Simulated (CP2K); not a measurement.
**CHBrF2 (bromodifluoromethane): PBE0/TZV2P-MOLOPT-PBE0-GTH (core potential)**

What is the vertical singlet–triplet gap of CHBrF2 (bromodifluoromethane) at PBE0/TZV2P-MOLOPT-PBE0-GTH (core potential)? 

Program for the calculation: CP2K 2026.2.

3 further runs of the same task are left out: 1 that didn't finish, 2 set aside as unsound or not needed.

**Experimental background.**

From NIST CCCBDB, for the gas: dipole moment 1.5 D.

How close the calculation comes is told below.

## 1. Starting point

CHBrF2 has 5 atoms, charge 0, and is taken as a singlet. SMILES: `FC(F)Br`. Geometry: relaxed at PBE0-D4/def2-TZVP.

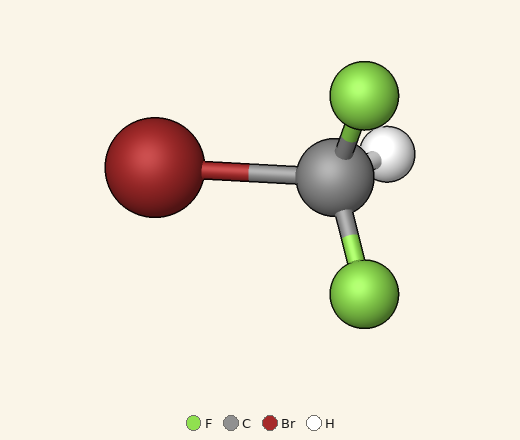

Viewed from a chosen angle; fluorine green, carbon grey, bromine red, hydrogen white.

## 2. The energy at PBE0/TZV2P-MOLOPT-PBE0-GTH (core potential)

The input, mol.inp:

```
&GLOBAL
  PROJECT mol
  RUN_TYPE ENERGY
  PRINT_LEVEL MEDIUM
&END GLOBAL

&FORCE_EVAL
  METHOD QUICKSTEP
  &DFT
    BASIS_SET_FILE_NAME BASIS_MOLOPT_UZH
    BASIS_SET_FILE_NAME BASIS_ADMM_UZH
    POTENTIAL_FILE_NAME POTENTIAL_UZH
    CHARGE 0
    MULTIPLICITY 1
    ! Quickstep
    &QS
      METHOD GPW
      EPS_DEFAULT 1.0E-10
    &END QS
    &MGRID
      CUTOFF 400
      REL_CUTOFF 50
      NGRIDS 4
    &END MGRID
    ! no periodic images
    &POISSON
      PERIODIC NONE
      POISSON_SOLVER MULTIPOLE
    &END POISSON
    ! self-consistent field
    &SCF
      SCF_GUESS ATOMIC
      EPS_SCF 1.0E-06
      MAX_SCF 50
      &OT ON
        MINIMIZER DIIS
        PRECONDITIONER FULL_ALL
      &END OT
      &OUTER_SCF
        EPS_SCF 1.0E-06
        MAX_SCF 8
      &END OUTER_SCF
    &END SCF
    ! functional
    &XC
      &XC_FUNCTIONAL
        &PBE
          SCALE_X 0.75
          SCALE_C 1.0
        &END PBE
      &END XC_FUNCTIONAL
      &HF
        FRACTION 0.25
        &SCREENING
          EPS_SCHWARZ 1.0E-09
          SCREEN_ON_INITIAL_P F
        &END SCREENING
        &INTERACTION_POTENTIAL
          POTENTIAL_TYPE COULOMB
        &END INTERACTION_POTENTIAL
        &MEMORY
          MAX_MEMORY 1050
        &END MEMORY
      &END HF
    &END XC
    &AUXILIARY_DENSITY_MATRIX_METHOD
      ADMM_TYPE ADMMS
      EXCH_CORRECTION_FUNC PBEX
    &END AUXILIARY_DENSITY_MATRIX_METHOD
    &PRINT
      &MOMENTS
        PERIODIC F
        REFERENCE COM
        MAX_MOMENT 1
      &END MOMENTS
      &MO_CUBES
        NLUMO 5
        NHOMO -1
        WRITE_CUBE F
      &END MO_CUBES
      &HIRSHFELD OFF
      &END HIRSHFELD
    &END PRINT
  &END DFT
  &SUBSYS
    ! vacuum box
    &CELL
      ABC [angstrom] 9.4 8.7 9.1
      PERIODIC NONE
    &END CELL
    &COORD
      UNIT bohr
      F      0.3294549    -1.1789056     2.2698067
      C      0.2678876     0.0363394     0.0660837
      F      1.3376804    -1.4245511    -1.6827633
      Br    -3.2037850     0.7365208    -0.8630001
      H      1.2687621     1.8305777     0.2098730
    &END COORD
    &TOPOLOGY
      &CENTER_COORDINATES
      &END CENTER_COORDINATES
    &END TOPOLOGY
    &KIND F
      BASIS_SET ORB TZV2P-MOLOPT-PBE0-GTH-q7
      BASIS_SET AUX_FIT admm-tzp-q7
      POTENTIAL GTH-PBE0-q7
    &END KIND
    &KIND C
      BASIS_SET ORB TZV2P-MOLOPT-PBE0-GTH-q4
      BASIS_SET AUX_FIT admm-tzp-q4
      POTENTIAL GTH-PBE0-q4
    &END KIND
    &KIND Br
      BASIS_SET ORB TZV2P-MOLOPT-PBE0-GTH-q7
      BASIS_SET AUX_FIT admm-tzp-q7
      POTENTIAL GTH-PBE0-q7
    &END KIND
    &KIND H
      BASIS_SET ORB TZV2P-MOLOPT-PBE0-GTH-q1
      BASIS_SET AUX_FIT admm-tzp-q1
      POTENTIAL GTH-PBE0-q1
    &END KIND
  &END SUBSYS
&END FORCE_EVAL
```

Launch:

```
$ OMP_NUM_THREADS=1 cp2k.psmp mol.inp > mol.out
```

The log of the run:

```text
CP2K| version string:                                       CP2K version 2026.2
[...]
 GLOBAL| Method name                                                        CP2K
[...]
 GLOBAL| Run type                                                         ENERGY
[...]
 DFT| Spin restricted Kohn-Sham (RKS) calculation                            RKS
 DFT| Multiplicity                                                             1
[...]
 DFT| Charge                                                                   0
[...]
 FUNCTIONAL| PBE:
 QS| Method:                                                                 GPW
[...]
 QS| Density cutoff [a.u.]:                                                200.0
[...]
 QS| Relative density cutoff [a.u.]:                                        25.0
[...]
                             - Atoms:                                          5
[...]
                             - Spherical basis functions:                    130
[...]
 Number of electrons:                                                         26
[...]
     1 OT DIIS     0.15E+00    2.6     0.12263079       -66.2420930476 -6.62E+01
[...]
    20 OT DIIS     0.15E+00    1.5     0.00000067       -68.1381526603 -1.77E-10
  *** SCF run converged in    20 steps ***
[...]
  Overlap energy of the core charge distribution:               0.00000036799266
  Self energy of the core charge distribution:               -174.12911298234079
  Core Hamiltonian energy:                                     47.20122439231379
  Hartree energy:                                              72.74466249239769
  Exchange-correlation energy:                                -10.73492553534012
  Hartree-Fock Exchange energy:                                -3.22000139536016
  Total energy:                                               -68.13815266033691
[...]
                     Mulliken Population Analysis
 #  Atom  Element  Kind  Atomic population                           Net charge
       1     F        1          7.176388                             -0.176388
       2     C        2          3.640345                              0.359655
       3     F        1          7.176945                             -0.176945
       4     Br       3          7.103205                             -0.103205
       5     H        4          0.903117                              0.096883
 # Total charge                             26.000000                  0.000000
[...]
  Dipole moment [Debye]
    X=  0.6392512E+00 Y=  0.1230654E+01 Z=  0.8758135E-01  Total=      1.3895399
[...]
 WARNING : did not converge in ot_eigensolver
 number of iterations          299  exceeded maximum
 current gradient / target gradient   8.3272536116417678E-004  /    1.0000000000000001E-005
[...]
 HOMO - LUMO gap [eV] :    8.376365
 ENERGY| Total FORCE_EVAL ( QS ) energy [hartree]            -68.138152660336914
[...]
```

It took 34 s on 1 thread of Arm Neoverse V2, shared host; peak memory 0.79 GiB.

## 3. The triplet, same level

The input, gas.inp:

```
&GLOBAL
   PROJECT_NAME gas
   RUN_TYPE ENERGY
   PRINT_LEVEL MEDIUM
&END GLOBAL
&FORCE_EVAL
   METHOD QS
   &DFT
      BASIS_SET_FILE_NAME BASIS_MOLOPT_UZH
      BASIS_SET_FILE_NAME BASIS_ADMM_UZH
      POTENTIAL_FILE_NAME POTENTIAL_UZH
      MULTIPLICITY 3
      UKS T
      &QS
         METHOD GPW
         EPS_DEFAULT 1.0E-10
      &END QS
      &MGRID
         CUTOFF 400
         REL_CUTOFF 50
         NGRIDS 4
      &END MGRID
      &POISSON
         PERIODIC NONE
         POISSON_SOLVER MULTIPOLE
      &END POISSON
      &SCF
         SCF_GUESS ATOMIC
         EPS_SCF 1.0E-06
         MAX_SCF 40
         &OT
            MINIMIZER CG
            PRECONDITIONER FULL_SINGLE_INVERSE
         &END OT
         &OUTER_SCF
            EPS_SCF 1.0E-06
            MAX_SCF 10
         &END OUTER_SCF
      &END SCF
      &XC
         &XC_FUNCTIONAL
            &PBE
               SCALE_X 0.75
               SCALE_C 1.0
            &END PBE
         &END XC_FUNCTIONAL
         &HF
            FRACTION 0.25
            &SCREENING
               EPS_SCHWARZ 1.0E-09
            &END SCREENING
            &MEMORY
               MAX_MEMORY 1050
            &END MEMORY
         &END HF
      &END XC
      &AUXILIARY_DENSITY_MATRIX_METHOD
         ADMM_TYPE ADMMS
         EXCH_CORRECTION_FUNC PBEX
      &END AUXILIARY_DENSITY_MATRIX_METHOD
      &PRINT
         &MOMENTS
            PERIODIC F
            REFERENCE COM
            MAX_MOMENT 1
         &END MOMENTS
         &MO_CUBES
            NLUMO 3
            NHOMO -1
            WRITE_CUBE F
         &END MO_CUBES
         &HIRSHFELD OFF
         &END HIRSHFELD
      &END PRINT
   &END DFT
   &SUBSYS
      &CELL
         ABC 9.4 8.7 9.1
         PERIODIC NONE
      &END CELL
      &COORD
         F      0.174340    -0.623850     1.201130
         C      0.141760     0.019230     0.034970
         F      0.707870    -0.753840    -0.890480
         Br    -1.695370     0.389750    -0.456680
         H      0.671400     0.968700     0.111060
      &END COORD
      &TOPOLOGY
         &CENTER_COORDINATES
         &END CENTER_COORDINATES
      &END TOPOLOGY
      &KIND F
         BASIS_SET ORB TZV2P-MOLOPT-PBE0-GTH-q7
         BASIS_SET AUX_FIT admm-tzp-q7
         POTENTIAL GTH-PBE0-q7
      &END KIND
      &KIND C
         BASIS_SET ORB TZV2P-MOLOPT-PBE0-GTH-q4
         BASIS_SET AUX_FIT admm-tzp-q4
         POTENTIAL GTH-PBE0-q4
      &END KIND
      &KIND Br
         BASIS_SET ORB TZV2P-MOLOPT-PBE0-GTH-q7
         BASIS_SET AUX_FIT admm-tzp-q7
         POTENTIAL GTH-PBE0-q7
      &END KIND
      &KIND H
         BASIS_SET ORB TZV2P-MOLOPT-PBE0-GTH-q1
         BASIS_SET AUX_FIT admm-tzp-q1
         POTENTIAL GTH-PBE0-q1
      &END KIND
   &END SUBSYS
&END FORCE_EVAL
```

Launch:

```
$ OMP_NUM_THREADS=1 cp2k.psmp -i gas.inp -o gas.out
```

The log of the run:

```text
CP2K| version string:                                       CP2K version 2026.2
[...]
 GLOBAL| Method name                                                        CP2K
[...]
 GLOBAL| Run type                                                         ENERGY
[...]
 DFT| Spin unrestricted (spin-polarized) Kohn-Sham calculation               UKS
 DFT| Multiplicity                                                             3
[...]
 DFT| Charge                                                                   0
[...]
 FUNCTIONAL| PBE:
 QS| Method:                                                                 GPW
[...]
 QS| Density cutoff [a.u.]:                                                200.0
[...]
 QS| Relative density cutoff [a.u.]:                                        25.0
[...]
                             - Atoms:                                          5
[...]
                             - Spherical basis functions:                    130
[...]
 Number of electrons:                                                         14
[...]
     1 OT CG       0.80E-01    5.1     0.05376082       -66.0453160634 -6.60E+01
[...]
    23 OT CG       0.23E+00    4.0     0.00000081       -67.9231669596 -6.35E-10
  *** SCF run converged in    23 steps ***
[...]
  Overlap energy of the core charge distribution:               0.00000036799267
  Self energy of the core charge distribution:               -174.12911298234079
  Core Hamiltonian energy:                                     47.65020672689299
  Hartree energy:                                              72.57755251592710
  Exchange-correlation energy:                                -10.78160583584276
  Hartree-Fock Exchange energy:                                -3.24020775219102
  Total energy:                                               -67.92316695956181
[...]
                     Mulliken Population Analysis
 #  Atom  Element  Kind  Atomic population (alpha,beta) Net charge  Spin moment
       1     F        1         3.626327     3.611205    -0.237532     0.015122
       2     C        2         2.149657     1.554288     0.296056     0.595369
       3     F        1         3.626119     3.611296    -0.237415     0.014823
       4     Br       3         4.111879     2.766776     0.121345     1.345103
       5     H        4         0.486018     0.456436     0.057546     0.029582
 # Total charge and spin       14.000000    12.000000    -0.000000     2.000000
[...]
  Dipole moment [Debye]
    X= -0.5914909E+00 Y=  0.1484280E+01 Z= -0.2447624E+00  Total=      1.6164333
[...]
 HOMO - LUMO gap [eV] :    2.923716
 ENERGY| Total FORCE_EVAL ( QS ) energy [hartree]            -67.923166959561811
[...]
```

Wall time 12 min (1 thread of Arm Neoverse V2, shared host); peak memory 1 GiB.

## 4. What came out

At PBE0/TZV2P-MOLOPT-PBE0-GTH (core potential):

```
                                        quantity         value
                           singlet: total energy  -68.13815 Eh
                          singlet: dipole moment        1.39 D
                            singlet: HOMO energy      -8.82 eV
                            singlet: LUMO energy      -0.45 eV
                          singlet: HOMO–LUMO gap       8.38 eV
                           triplet: total energy  -67.92317 Eh
                          triplet: dipole moment        1.62 D
     triplet: HOMO energy (highest over α and β)      -3.08 eV
                                   triplet: ⟨S²⟩         2.005
vertical energy of the triplet above the singlet      5.850 eV
```

What this shows: At this shape the triplet lies 5.85 eV (135 kcal/mol) above the singlet. At PBE0/TZV2P-MOLOPT-PBE0-GTH: Experiment gives 1.50 D for the dipole moment (NIST CCCBDB), so the computed value is 0.11 D (7 %) too low.
